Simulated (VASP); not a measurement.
# SiO₂: density of states

SiO₂ (space group P3₂21, No. 154), a = 4.929 Å and c = 5.423 Å. Computed with r²SCAN in VASP (8 × 8 × 6 k-points). The cell was relaxed with r²SCAN. Zero is the top of the valence band.

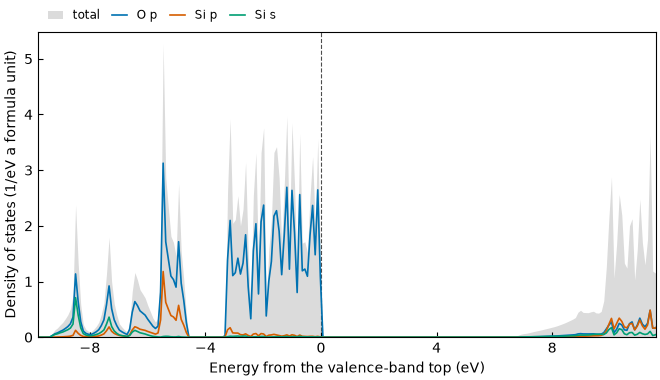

A gap of 6.59 eV parts the filled from the empty states on this mesh. The filled states reach without a break from zero down to about −3.3 eV and hold 8 electrons a formula unit; taken together they are mostly O p (about 65 %). The next group, from −9.3 to −4.7 eV, holds 4 electrons: mostly O p (about 55 %), then Si p (15 %). The run's other 4 electrons a formula unit lie deeper. r²SCAN as a rule gives too small a gap, so the measured one is probably larger. Shares are parts of the total, and like the curves by orbital they count only what lies inside spheres round the atoms.

Measured cost: 4.4 min on 8 MPI ranks of AMD EPYC 7R43 (Zen 3), shared host (VASP, SCF and DOS, r2SCAN, SiO2, 9 atoms, k-mesh 8×8×6, cutoff 520 eV).
